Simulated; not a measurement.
# How the atoms sit in KTaF₆

KTaF₆ in the tetragonal space group P4₂/mcm, with a = 5.284 Å and c = 9.816 Å. Cell and atoms were relaxed with PBEsol.

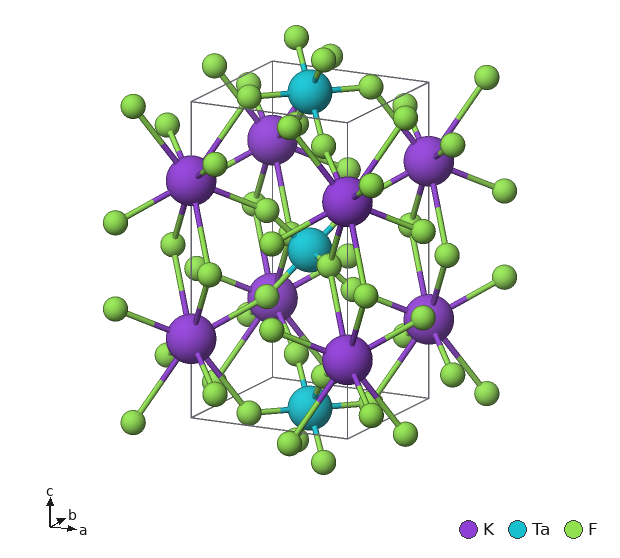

Thin lines mark the conventional cell. Atoms beyond the cell are drawn where they complete the neighbours of those inside.

## Exercises

1. How many F atoms surround each K, and how far away?
2. By how many F atoms is Ta surrounded, and in which shape?

## Answers

1. Eight F, four at 2.63 Å and four at 3.06 Å.
2. Six F, at the corners of an octahedron, 1.91 Å away.

The structure is taken as given: this run doesn't tell whether it is the form that the compound takes at room conditions.

Cost of the run (cell relaxation, PBEsol, KTaF6, 16 atoms, k-mesh 5×5×3, cutoff 420 eV): 68 s of wall time on 4 threads of Arm Neoverse N1, shared host.
